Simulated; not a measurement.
Single-point calculation of C2H6BeO (charge +1)

- system: C2H6BeO (BeMe(OMe)), charge +1, multiplicity 2
- method: UKS PBE0-D4/def2-SVP

The geometry comes from this level: r2SCAN-D4/def2-TZVP.

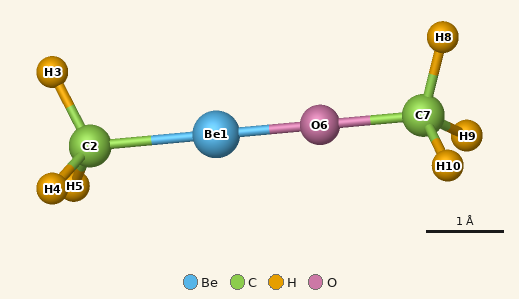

The input geometry (ball-and-stick view, seen at a tilt; atoms are numbered from 1 in the order of the input). Sticks mark near contacts. Bond lengths as drawn: Be–C 1.69 Å, Be–O 1.39 Å, C–H 1.09 to 1.10 Å and C–O 1.38 Å.

Input file:
```yaml
crystal:
  periodic: [false, false, false]
  atoms:
    - {symbol: Be, position_ang: [0.026898, -0.185204, 0.533891]}
    - {symbol: C, position_ang: [0.111235, -0.734348, 2.127870]}
    - {symbol: H, position_ang: [-0.850483, -0.649677, 2.643898]}
    - {symbol: H, position_ang: [0.837728, -0.168393, 2.719735]}
    - {symbol: H, position_ang: [0.408566, -1.786331, 2.185371]}
    - {symbol: O, position_ang: [-0.041384, 0.266689, -0.777377]}
    - {symbol: C, position_ang: [-0.108898, 0.718889, -2.082818]}
    - {symbol: H, position_ang: [-1.048399, 1.254337, -2.261212]}
    - {symbol: H, position_ang: [-0.054794, -0.118344, -2.788015]}
    - {symbol: H, position_ang: [0.719521, 1.402382, -2.301343]}
basis:
  gaussian: {orbitals: def2-SVP}
total_charge: 1
magnetization: {spin_polarized: true, initial_magnetization: 1}
hamiltonian: {xc: pbe0, dispersion: d4}
output: {orbitals: {seedname: orbitals}}
```

Launch command:
```bash
dft run in.yaml --threads 4 --pin off --events-out ev --progress --plain --max-ram 3916MiB
```

Log:
```
Functional definition: PBE0
  name "PBE0"
  cite "Adamo & Barone, J. Chem. Phys. 110, 6158 (1999) doi:10.1063/1.478522"
  cite "Perdew, Burke & Ernzerhof, Phys. Rev. Lett. 77, 3865 (1996) doi:10.1103/PhysRevLett.77.3865"
  parent pbe
  parameter a = 0.25
  parameter kappa = 0.804
  parameter beta = 0.06672455060314922
  exchange = (1 - a)*pbe_x(kappa = kappa, mu = beta*pi^2/3) + a*exact_x
  correlation = pbe_c(beta = beta)
941 factors; their error is unknown
mean field evaluation 1: about -4587.3647 eV, gradient 5.8e1 eV
mean field evaluation 2: about -4518.9407 eV, gradient 1.2e2 eV
mean field evaluation 4: about -4598.0193 eV, gradient 2.7e1 eV
mean field evaluation 8: about -4601.9733 eV, gradient 3.2e0 eV
mean field evaluation 16: about -4602.0344 eV, gradient 1.6e-2 eV
mean field evaluation 32: about -4602.0344 eV, gradient 1.4e-4 eV
mean field evaluation 64: about -4602.0105 eV, gradient 3.9e-1 eV
mean field -4602.03441840 eV, -169.1216455053 hartree, gradient 5.3e-6 eV, S^2 0.758602; 4 other end points of the search recorded, 0 dependent functions left out
reference -4602.03444942 eV, -169.1216466451 hartree; 15, 14 occupied and 66, 67 virtual orbitals, 941 factors
Total energy: -4602.11347026 eV, -169.1245506076 hartree
```

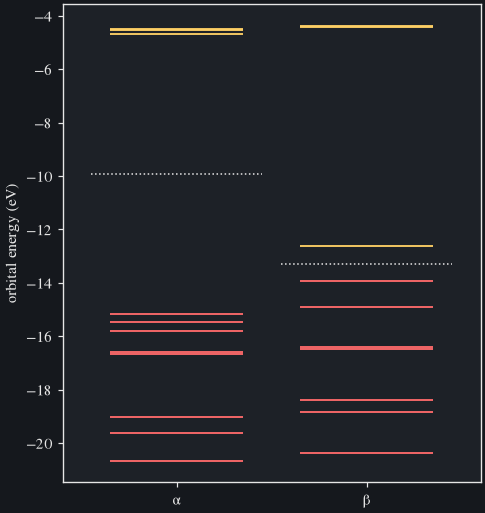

Orbital energies near the frontier for α and β spins; the dotted line parts filled from empty levels, and levels within 0.02 eV of each other stand side by side. α: highest filled −15.17 eV, lowest empty −4.69 eV, 10.48 eV apart; β: highest filled −13.93 eV, lowest empty −12.64 eV, 1.29 eV apart.

Key numbers:

| quantity | value |
| --- | --- |
| outcome | converged |
| total energy | −4602.1135 eV |
| mean-field energy | −4602.0344 eV |
| dispersion energy | −0.0790 eV |
| ⟨S²⟩ | 0.759 |
| SCF solution under orbital rotations | stable |
| HOMO (either spin) | −13.93 eV |
| LUMO (either spin) | −12.64 eV |
| hardware | 4 threads of Arm Neoverse V1, 23 GiB of memory available, shared host |
| wall time | 14 s (CPU time 39 s) |
| peak memory | 0.23 GiB |
